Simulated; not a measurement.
**Cost against accuracy in the optics of LiPS3**

Aim: to see which settings the spectrum of LiPS3 depends on, and what each costs.

Main program and level: unnamed code; DFT, r2SCAN, plane-wave PAW, default files, scalar-relativistic, independent-particle optical response without local fields.

## Step 1: Set-up

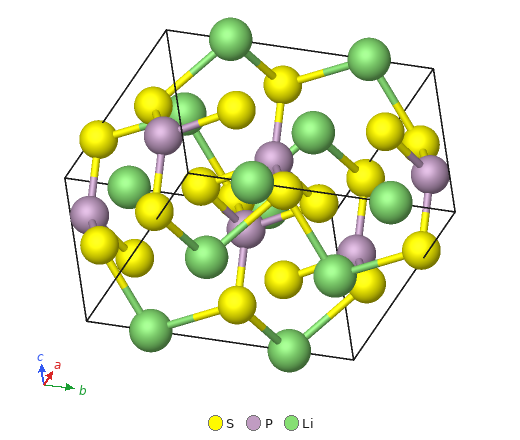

The cell as given, from a free direction (sulfur yellow, phosphorus pink, lithium green). This picture shows the conventional cell, with its axes. Bonds to atoms that aren't drawn are left out. Some periodic images of atoms are drawn too.

As a file:

```cif
data_structure
_symmetry_space_group_name_H-M 'P 1'
_symmetry_Int_Tables_number 1
_cell_length_a 6.5699
_cell_length_b 6.5699
_cell_length_c 6.5251
_cell_angle_alpha 119.479
_cell_angle_beta 119.479
_cell_angle_gamma 64.453
_cell_volume 206.69
loop_
_atom_site_label
_atom_site_type_symbol
_atom_site_fract_x
_atom_site_fract_y
_atom_site_fract_z
_atom_site_occupancy
S1 S 0.68080 0.68080 0.06150 1
S2 S 0.31920 0.31920 0.93850 1
S3 S 0.80220 0.80220 0.67390 1
S4 S 0.19780 0.19780 0.32610 1
S5 S 0.77880 0.22120 0.50000 1
S6 S 0.22120 0.77880 0.50000 1
P7 P 0.84610 0.84610 0.41940 1
P8 P 0.15390 0.15390 0.58060 1
Li9 Li 0.24070 0.75930 0.00000 1
Li10 Li 0.75930 0.24070 0.00000 1
```

## Step 2: Spectrum

The spectrum is a sum over vertical transitions between filled and empty bands at the fixed density, so many empty bands are needed.

The input, input.yaml:

```yaml
crystal:
  lattice:
    - [5.5578, -3.5035, 0.0]
    - [5.5578, 3.5035, 0.0]
    - [-3.7957895619, 0.0, 5.3074392707]
  atoms:
    - { symbol: S, position: [0.6808, 0.6808, 0.0615] }
    - { symbol: S, position: [0.3192, 0.3192, 0.9385] }
    - { symbol: S, position: [0.8022, 0.8022, 0.6739] }
    - { symbol: S, position: [0.1978, 0.1978, 0.3261] }
    - { symbol: S, position: [0.7788, 0.2212, 0.5] }
    - { symbol: S, position: [0.2212, 0.7788, 0.5] }
    - { symbol: P, position: [0.8461, 0.8461, 0.4194] }
    - { symbol: P, position: [0.1539, 0.1539, 0.5806] }
    - { symbol: Li, position: [0.2407, 0.7593, 0.0] }
    - { symbol: Li, position: [0.7593, 0.2407, 0.0] }
kpoints:
  mp_grid: { grid: [5, 5, 5] }
scf:
  occupations: { method: fixed }
hamiltonian:
  xc: r2scan
  pseudopotentials: { kind: paw }
output:
  optics:
    e_range: [0, 14]
    de: 0.05
    sigma: 0.1
    nscf_kmesh: { grid: [4, 4, 4] }
    bands: { spectra_wanted_up_to: 14 }
```

Command:

```
$ dft run input.yaml --threads 4 --pin off --max-ram 8192MiB --backend cpu --events-out ev --progress --plain --runs-dir out
```

Numbers of over 12 decimals in the logs are rounded to 6 here.

Log:

```text
[...]
Crystal: 10 atoms, lattice volume = 206.690 Å³
Basis set: ecut = 500 eV, 5225 PW (Γ), exchange–correlation on 192×192×192 points (64 copies of the dense FFT grid, shifted against one another)
Bands: 36, of which v1, the nominal top of the filled ones, is band 26 counted from 1 (25 counted from 0)
[...]
Space group: C2/m (ITA 12), of the structure as read, at distance tolerance 5.9e-5 Å
k-points: 39 of 125
[...]
preconditioner: auto → Resta (q_TF=auto, 2.168 Å⁻¹)  ε∞=3.6  [insulator: Δε(μ)=2.230 eV  Ē_g=11.018 eV  n_scr=34 (ndim 8)  ℏωp=17.9 eV  f_vac=0.001  ε∞_Penn≈3.6]
[...]
SCF 1 converged in 10 iterations: F = -7370.253874 eV  dr2 = 3.06e-12
[...]
SCF converged after 10 iterations
Free energy (F): -7370.253874 eV
[...]
Fermi energy:    3.560509 eV
[...]
(head of the table of spectra)
# eps_inf(xx yy zz) = 6.072246 4.853128 5.664993
# eps_inf_bands = all
# eps_inf_summed_bands(xx yy zz) = 6.051120 4.831326 5.643962
# eps_inf_completed(xx yy zz) = 6.072246 4.853128 5.664993
# k_sum = mesh_cells
# eps2_relative_error = 0.0017
# eps_inf_relative_error = 0.0039
# f_sum_n_eff(xx yy zz) = 42.414242 42.103967 42.471386 of n_electrons = 52.000000
# f_sum_n_eff_momentum_only(xx yy zz) = 49.531396 49.164112 49.686487
# n_bands = 81
# n_bands_set_by = photon_energy
# valid_up_to_ev = 19.696342
# evaluated_top_ev = 67.850000
# all_electron_strengths = true
# band_completion = completed
# lanczos_steps = 8
# wanted_up_to_ev = 14.000000
# change_inside_cells = 0.0001 (estimated)
```

The job ended after 3.2 min (4 threads of Intel Xeon at 2.50GHz (Skylake/Cascade Lake), shared host; peak memory 2.4 GiB).

Numbers from this step:

| Quantity | Value |
| --- | --- |
| electronic dielectric constant ε∞, mean over x, y and z (by symmetry where fewer were run) | 5.530 |
| absorption onset, first axis (α over 10⁴ cm⁻¹, or the direct gap if that lies higher) | 2.581 eV |
| main peak of Im epsilon, first axis | 7.974 eV |
| photocurrent from vertical transitions in a film 500 nm thick on a perfect mirror (two passes), AM1.5G, no front reflection, all carriers collected | 5.242 mA/cm² |
| least direct gap on the mesh | 2.560 eV |
| bands summed | 81 |
| spectra valid up to | 19.70 eV |
| program's estimate of the k-sum error in Im epsilon | 0.17 % |
| electrons in the f-sum | 42.41 |

The Im ε has structure finer than the step of the table below, so its rows give means over 1 eV, whole bins alone (the curve runs from 0 to 14 eV). Peaks (eV: height): E ∥ x 3.6: 7.55, 8.0: 14.9; E ∥ y 4.1: 4.04, 8.9: 13.2; E ∥ z 4.0: 4.65, 5.8: 10.3, 7.2: 7.22, 8.8: 8.53.

Table of Im ε by photon energy; means over each step:

```tsv
photon energy (eV)	E ∥ x	E ∥ y	E ∥ z
1	0	0	0
2	8.3e-4	0.00230	3.1e-4
3	2.25	1.15	1.32
4	5.94	3.12	3.62
5	5.49	2.15	4.67
6	4.00	2.38	7.78
7	5.52	4.16	5.78
8	10.8	6.66	7.06
9	5.58	10.0	6.82
10	4.24	5.58	5.12
11	2.88	3.84	2.96
12	1.72	2.41	1.73
13	1.17	1.50	1.29
```

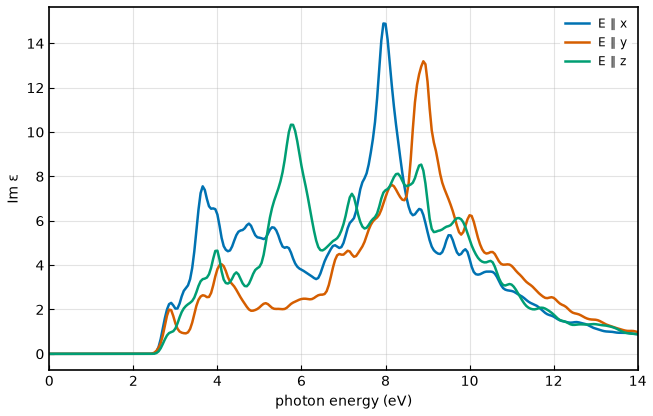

Im ε against photon energy.

## Step 3: Scissors of 0.4 eV

A scissors shift moves all empty bands up rigidly, as a cheap stand-in for the quasiparticle correction.

Edit input.yaml of step 2 so:

```diff
@@ -28,2 +28,3 @@
     sigma: 0.1
+    scissors: 0.4
     nscf_kmesh: { grid: [4, 4, 4] }
```

Log:

```text
[...]
Crystal: 10 atoms, lattice volume = 206.690 Å³
Basis set: ecut = 500 eV, 5225 PW (Γ), exchange–correlation on 192×192×192 points (64 copies of the dense FFT grid, shifted against one another)
Bands: 36, of which v1, the nominal top of the filled ones, is band 26 counted from 1 (25 counted from 0)
[...]
k-points: 39 of 125
[...]
SCF 1 converged in 10 iterations: F = -7370.253874 eV  dr2 = 3.06e-12
[...]
SCF converged after 10 iterations
Free energy (F): -7370.253874 eV
[...]
Fermi energy:    3.560509 eV
[...]
(head of the table of spectra)
# eps_inf(xx yy zz) = 5.741726 4.635291 5.383008
# eps_inf_bands = all
# eps_inf_summed_bands(xx yy zz) = 5.719509 4.612130 5.360858
# eps_inf_completed(xx yy zz) = 5.741726 4.635291 5.383008
# k_sum = mesh_cells
# eps2_relative_error = 0.0017
# eps_inf_relative_error = 0.0039
# f_sum_n_eff(xx yy zz) = 42.274763 41.965563 42.335576 of n_electrons = 52.000000
# f_sum_n_eff_momentum_only(xx yy zz) = 49.344881 48.967529 49.503549
# n_bands = 79
# n_bands_set_by = photon_energy
# valid_up_to_ev = 19.457085
# evaluated_top_ev = 67.700000
# all_electron_strengths = true
# band_completion = completed
# lanczos_steps = 8
# wanted_up_to_ev = 14.000000
# change_inside_cells = 0.0001 (estimated)
```

Run time: 3.1 min. Hardware: 4 threads; peak memory 2.4 GiB; 11 min of CPU time.

Numbers from this step:

```
electronic dielectric constant ε∞, mean over x, y and z (by symmetry where fewer were run)                                                          : 5.253
absorption onset, first axis (α over 10⁴ cm⁻¹, or the direct gap if that lies higher)                                                               : 2.973 eV
main peak of Im epsilon, first axis                                                                                                                 : 8.374 eV
photocurrent from vertical transitions in a film 500 nm thick on a perfect mirror (two passes), AM1.5G, no front reflection, all carriers collected : 1.979 mA/cm²
least direct gap on the mesh                                                                                                                        : 2.960 eV
bands summed                                                                                                                                        : 79
spectra valid up to                                                                                                                                 : 19.46 eV
electrons in the f-sum                                                                                                                              : 42.27
```

The Im ε, E ∥ x has structure finer than the step of the table below, so its rows give means over 0.5 eV, whole bins alone (the curve runs from 0 to 14 eV). Peaks (eV: height): base run 3.65: 7.55, 7.95: 14.9; scissors of 0.4 eV 4.05: 7.55, 8.35: 14.9.

The runs together, line E ∥ x. Table of Im ε, E ∥ x by photon energy; means over each step:

```tsv
photon energy (eV)	base run	scissors of 0.4 eV
2.0	0	0
2.5	0.304	0
3.0	2.28	0.696
3.5	5.41	2.51
4.0	5.89	6.13
4.5	5.33	5.49
5.0	5.39	5.54
5.5	5.16	5.38
6.0	3.86	4.89
6.5	3.97	3.68
7.0	5.27	4.26
7.5	8.02	5.59
8.0	12.9	9.04
8.5	7.51	12.5
9.0	5.54	6.89
9.5	4.87	5.14
10.0	4.15	4.87
10.5	3.58	3.98
11.0	2.81	3.45
11.5	2.26	2.72
12.0	1.66	2.13
12.5	1.41	1.58
13.0	1.15	1.39
13.5	0.970	1.09
```

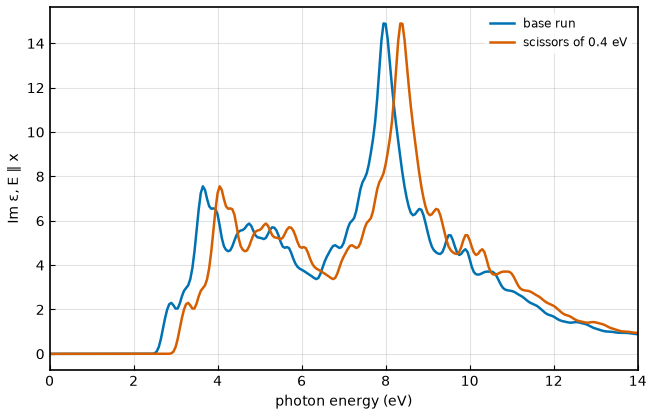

Im ε, E ∥ x against photon energy.

ε∞ goes from 5.53 to 5.25, the least direct gap goes from 2.56 to 2.96 eV, the onset goes from 2.58 to 2.97 eV and the main peak goes from 7.97 to 8.37 eV, at about the same cost.

## Step 4: Scissors of 0.8 eV

The gap is opened by hand; the transitions move up and the static response falls.

Edit input.yaml of step 3 so:

```diff
@@ -28,3 +28,3 @@
     sigma: 0.1
-    scissors: 0.4
+    scissors: 0.8
     nscf_kmesh: { grid: [4, 4, 4] }
```

Log:

```text
[...]
Crystal: 10 atoms, lattice volume = 206.690 Å³
Basis set: ecut = 500 eV, 5225 PW (Γ), exchange–correlation on 192×192×192 points (64 copies of the dense FFT grid, shifted against one another)
Bands: 36, of which v1, the nominal top of the filled ones, is band 26 counted from 1 (25 counted from 0)
[...]
k-points: 39 of 125
[...]
SCF 1 converged in 10 iterations: F = -7370.253874 eV  dr2 = 3.06e-12
[...]
SCF converged after 10 iterations
Free energy (F): -7370.253874 eV
[...]
Fermi energy:    3.560509 eV
[...]
(head of the table of spectra)
# eps_inf(xx yy zz) = 5.457182 4.444551 5.137115
# eps_inf_bands = all
# eps_inf_summed_bands(xx yy zz) = 5.433548 4.419904 5.113578
# eps_inf_completed(xx yy zz) = 5.457182 4.444551 5.137115
# k_sum = mesh_cells
# eps2_relative_error = 0.0017
# eps_inf_relative_error = 0.0039
# f_sum_n_eff(xx yy zz) = 42.114762 41.803832 42.176643 of n_electrons = 52.000000
# f_sum_n_eff_momentum_only(xx yy zz) = 49.140056 48.738856 49.302641
# n_bands = 77
# n_bands_set_by = photon_energy
# valid_up_to_ev = 19.399772
# evaluated_top_ev = 67.850000
# all_electron_strengths = true
# band_completion = completed
# lanczos_steps = 8
# wanted_up_to_ev = 14.000000
# change_inside_cells = 0.0001 (estimated)
```

The job ended after 3 min (4 threads; peak memory 2.3 GiB).

This step gave:

```
electronic dielectric constant ε∞, mean over x, y and z (by symmetry where fewer were run)                                                          : 5.013
absorption onset, first axis (α over 10⁴ cm⁻¹, or the direct gap if that lies higher)                                                               : 3.367 eV
main peak of Im epsilon, first axis                                                                                                                 : 8.774 eV
photocurrent from vertical transitions in a film 500 nm thick on a perfect mirror (two passes), AM1.5G, no front reflection, all carriers collected : 0.6500 mA/cm²
least direct gap on the mesh                                                                                                                        : 3.360 eV
bands summed                                                                                                                                        : 77
spectra valid up to                                                                                                                                 : 19.40 eV
electrons in the f-sum                                                                                                                              : 42.11
```

The Im ε, E ∥ x has structure finer than the step of the table below, so its rows give means over 1 eV, whole bins alone (the curve runs from 0 to 14 eV). Peaks (eV: height): base run 3.6: 7.55, 8.0: 14.9; scissors of 0.8 eV 4.5: 7.55, 8.8: 14.9.

The runs together, line E ∥ x. Im ε, E ∥ x against photon energy; means over each step:

```tsv
photon energy (eV)	base run	scissors of 0.8 eV
2	8.3e-4	0
3	2.25	0.0836
4	5.94	3.56
5	5.49	5.68
6	4.00	5.34
7	5.52	3.91
8	10.8	6.38
9	5.58	10.4
10	4.24	5.30
11	2.88	3.94
12	1.72	2.60
13	1.17	1.57
```

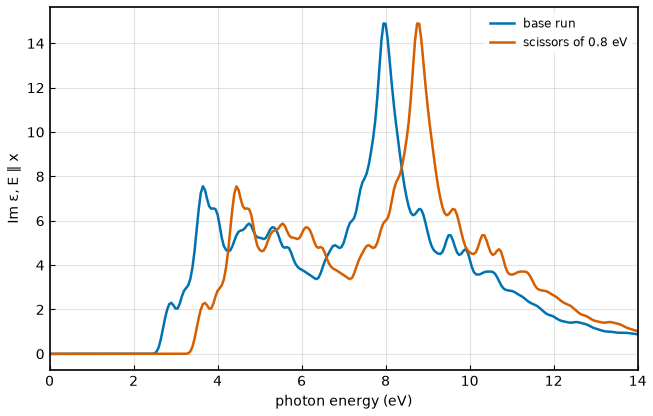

Im ε, E ∥ x, plotted against photon energy.

ε∞ goes from 5.53 to 5.01, the least direct gap goes from 2.56 to 3.36 eV, the onset goes from 2.58 to 3.37 eV and the main peak goes from 7.97 to 8.77 eV, at about the same cost.

## Step 5: Scissors of 1.2 eV

Edit input.yaml of step 4 so:

```diff
@@ -28,3 +28,3 @@
     sigma: 0.1
-    scissors: 0.8
+    scissors: 1.2
     nscf_kmesh: { grid: [4, 4, 4] }
```

Log:

```text
[...]
Crystal: 10 atoms, lattice volume = 206.690 Å³
Basis set: ecut = 500 eV, 5225 PW (Γ), exchange–correlation on 192×192×192 points (64 copies of the dense FFT grid, shifted against one another)
Bands: 36, of which v1, the nominal top of the filled ones, is band 26 counted from 1 (25 counted from 0)
[...]
k-points: 39 of 125
[...]
SCF 1 converged in 10 iterations: F = -7370.253874 eV  dr2 = 3.06e-12
[...]
SCF converged after 10 iterations
Free energy (F): -7370.253874 eV
[...]
Fermi energy:    3.560509 eV
[...]
(head of the table of spectra)
# eps_inf(xx yy zz) = 5.208734 4.275592 4.920221
# eps_inf_bands = all
# eps_inf_summed_bands(xx yy zz) = 5.183475 4.249160 4.895064
# eps_inf_completed(xx yy zz) = 5.208734 4.275592 4.920221
# k_sum = mesh_cells
# eps2_relative_error = 0.0018
# eps_inf_relative_error = 0.0040
# f_sum_n_eff(xx yy zz) = 41.946852 41.623233 42.003721 of n_electrons = 52.000000
# f_sum_n_eff_momentum_only(xx yy zz) = 48.921008 48.485459 49.078130
# n_bands = 75
# n_bands_set_by = photon_energy
# valid_up_to_ev = 19.308329
# evaluated_top_ev = 67.600000
# all_electron_strengths = true
# band_completion = completed
# lanczos_steps = 8
# wanted_up_to_ev = 14.000000
# change_inside_cells = 0.0001 (estimated)
```

Wall time 2.9 min (4 threads); peak memory 2.4 GiB.

This step gave:

```
electronic dielectric constant ε∞, mean over x, y and z (by symmetry where fewer were run)                                                          : 4.802
absorption onset, first axis (α over 10⁴ cm⁻¹, or the direct gap if that lies higher)                                                               : 3.762 eV
main peak of Im epsilon, first axis                                                                                                                 : 9.174 eV
photocurrent from vertical transitions in a film 500 nm thick on a perfect mirror (two passes), AM1.5G, no front reflection, all carriers collected : 0.1041 mA/cm²
least direct gap on the mesh                                                                                                                        : 3.760 eV
bands summed                                                                                                                                        : 75
spectra valid up to                                                                                                                                 : 19.31 eV
program's estimate of the k-sum error in Im epsilon                                                                                                 : 0.18 %
electrons in the f-sum                                                                                                                              : 41.95
```

The Im ε, E ∥ x has structure finer than the step of the table below, so its rows give means over 1 eV, whole bins alone (the curve runs from 0 to 14 eV). Peaks (eV: height): base run 3.6: 7.55, 8.0: 14.9; scissors of 1.2 eV 4.8: 7.55, 9.2: 14.9.

The runs together, line E ∥ x. Im ε, E ∥ x against photon energy; means over each step:

```tsv
photon energy (eV)	base run	scissors of 1.2 eV
2	8.3e-4	0
3	2.25	0
4	5.94	1.44
5	5.49	5.73
6	4.00	5.41
7	5.52	4.40
8	10.8	4.76
9	5.58	10.7
10	4.24	6.25
11	2.88	4.47
12	1.72	3.15
13	1.17	1.91
```

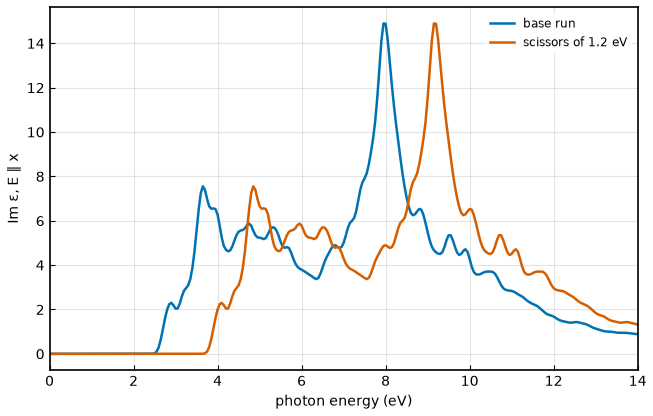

Im ε, E ∥ x, plotted against photon energy.

ε∞ goes from 5.53 to 4.80, the least direct gap goes from 2.56 to 3.76 eV, the onset goes from 2.58 to 3.76 eV and the main peak goes from 7.97 to 9.17 eV, at about the same cost.

## Step 6: Scissors of 1.6 eV

Edit input.yaml of step 5 so:

```diff
@@ -28,3 +28,3 @@
     sigma: 0.1
-    scissors: 1.2
+    scissors: 1.6
     nscf_kmesh: { grid: [4, 4, 4] }
```

Log:

```text
[...]
Crystal: 10 atoms, lattice volume = 206.690 Å³
Basis set: ecut = 500 eV, 5225 PW (Γ), exchange–correlation on 192×192×192 points (64 copies of the dense FFT grid, shifted against one another)
Bands: 36, of which v1, the nominal top of the filled ones, is band 26 counted from 1 (25 counted from 0)
[...]
k-points: 39 of 125
[...]
SCF 1 converged in 10 iterations: F = -7370.253874 eV  dr2 = 3.06e-12
[...]
SCF converged after 10 iterations
Free energy (F): -7370.253874 eV
[...]
Fermi energy:    3.560509 eV
[...]
(head of the table of spectra)
# eps_inf(xx yy zz) = 4.989369 4.124557 4.727003
# eps_inf_bands = all
# eps_inf_summed_bands(xx yy zz) = 4.964388 4.098425 4.702129
# eps_inf_completed(xx yy zz) = 4.989369 4.124557 4.727003
# k_sum = mesh_cells
# eps2_relative_error = 0.0018
# eps_inf_relative_error = 0.0042
# f_sum_n_eff(xx yy zz) = 41.946852 41.623233 42.003721 of n_electrons = 52.000000
# f_sum_n_eff_momentum_only(xx yy zz) = 48.921008 48.485459 49.078130
# n_bands = 75
# n_bands_set_by = photon_energy
# valid_up_to_ev = 19.708329
# evaluated_top_ev = 68.000000
# all_electron_strengths = true
# band_completion = completed
# lanczos_steps = 7
# wanted_up_to_ev = 14.000000
# change_inside_cells = 0.0001 (estimated)
```

Wall time 2.8 min (4 threads); peak memory 2.4 GiB.

This step gave:

```
electronic dielectric constant ε∞, mean over x, y and z (by symmetry where fewer were run) : 4.614
absorption onset, first axis (α over 10⁴ cm⁻¹, or the direct gap if that lies higher)      : 4.160 eV
main peak of Im epsilon, first axis                                                        : 9.574 eV
least direct gap on the mesh                                                               : 4.160 eV
spectra valid up to                                                                        : 19.71 eV
```

The Im ε, E ∥ x has structure finer than the step of the table below, so its rows give means over 0.5 eV, whole bins alone (the curve runs from 0 to 14 eV). Peaks (eV: height): base run 3.65: 7.55, 7.95: 14.9; scissors of 1.6 eV 5.25: 7.55, 9.55: 14.9.

The runs together, line E ∥ x. Im ε, E ∥ x against photon energy; means over each step:

```tsv
photon energy (eV)	base run	scissors of 1.6 eV
2.0	0	0
2.5	0.304	0
3.0	2.28	0
3.5	5.41	0
4.0	5.89	0.0770
4.5	5.33	1.94
5.0	5.39	4.51
5.5	5.16	6.41
6.0	3.86	5.12
6.5	3.97	5.47
7.0	5.27	5.30
7.5	8.02	4.09
8.0	12.9	3.74
8.5	7.51	5.01
9.0	5.54	7.27
9.5	4.87	12.6
10.0	4.15	8.49
10.5	3.58	5.88
11.0	2.81	4.87
11.5	2.26	4.36
12.0	1.66	3.64
12.5	1.41	2.94
13.0	1.15	2.38
13.5	0.970	1.77
```

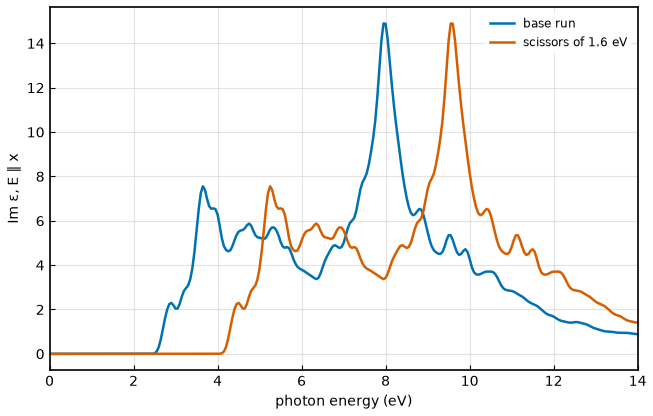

Im ε, E ∥ x, plotted against photon energy.

ε∞ goes from 5.53 to 4.61, the least direct gap goes from 2.56 to 4.16 eV, the onset goes from 2.58 to 4.16 eV and the main peak goes from 7.97 to 9.57 eV, at about the same cost.

[end of part 1 of 2]

[Logs are printed without paths, hosts, clocks, repeated set-up lines and the standing remarks that a program may print on its own settings, such as how far it seeks lower states.]

[Hosts, paths, dates, database ids (printed as entryN), source tags and the programs' standing remarks are cut or masked in the printed files.]
